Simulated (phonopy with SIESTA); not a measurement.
# Atomic motion in the optical modes of P

P, tetragonal, space group P4/nmm (No. 129). The arrows show how the atoms move in one of the vibrations at the zone centre; half a period later all arrows turn round. Modes computed with LDA in SIESTA and phonopy from the forces in 1 × 1 × 1 supercells with displaced atoms (8 × 8 × 8 k-points for the unit cell).

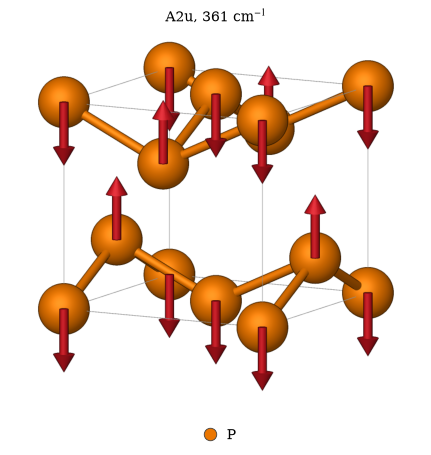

The A2u mode at 361 cm⁻¹.

Whether P takes this structure at room conditions isn't tested here.

The underlying crystal structure is not the ambient form of P, or its cell was measured under non-ambient conditions.

The run (SIESTA, forces on displaced supercells, LDA, P, 4 atoms, k-mesh 8×8×8, basis DZP, supercell 1×1×1) took 77 s on 2 threads of Arm Neoverse V1, shared host.
